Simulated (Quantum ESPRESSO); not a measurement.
# Phonon branches of Hf

Hf, cubic, space group Fm3̄m (No. 225), with a = 4.339 Å. The plot shows phonons computed with LDA in Quantum ESPRESSO by density-functional perturbation theory on 4 × 4 × 4 wavevectors (a plane-wave cutoff of 789 eV and 12 × 12 × 12 k-points), at the computed lattice constants. The density of states beside it is slightly smoothed.

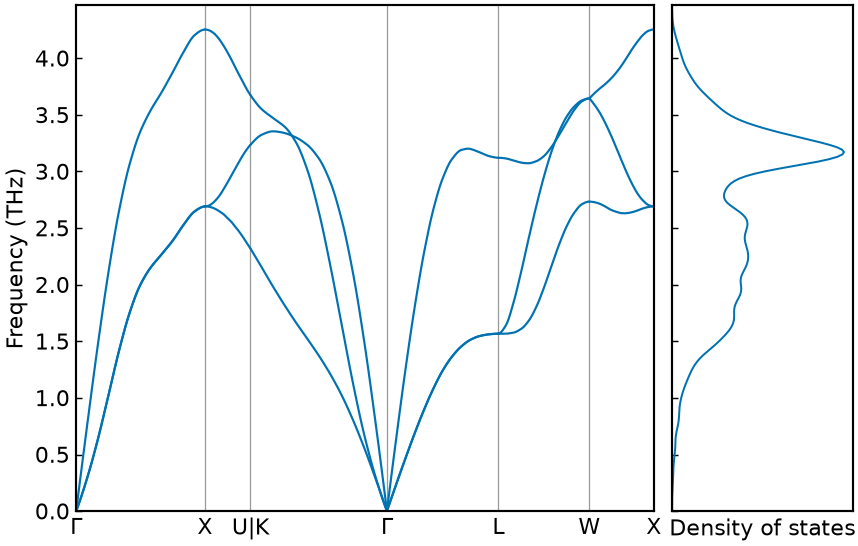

One atom in the primitive cell leaves just the three acoustic branches. The density of states peaks near 3.18 THz; half of all modes lie below 2.70 THz. Along Γ–X, for example, the two lowest branches coincide: they are the transverse acoustic pair, which reaches 2.69 THz at X.

```
point  frequencies (THz)
    Γ          0.00 (3×)
    X    2.69 (2×), 4.25
 U, K   2.32, 3.23, 3.68
    L    1.57 (2×), 3.12
    W    2.73, 3.65 (2×)
```

This is not the usual form of Hf, which has the space group P6₃/mmc.

Wall times in the study that this comes from, which may hold more runs than are used here (LDA, Hf, 1 atom, k-mesh 12×12×12, cutoff 58 Ry, q-mesh 4×4×4), on shared hosts:

| program | run | hardware | wall time |
| --- | --- | --- | --- |
| Quantum ESPRESSO's ph.x | phonons by linear response | 4 MPI ranks of Arm Neoverse V2 | 18 min |
| Quantum ESPRESSO's matdyn.x | phonon dispersion | 1 thread of Arm Neoverse V2 | 0.47 s |

Each time is that of one step. Some steps read the files of earlier runs, which need not all be listed here.

[This study's Quantum ESPRESSO runs used version 7.5.]
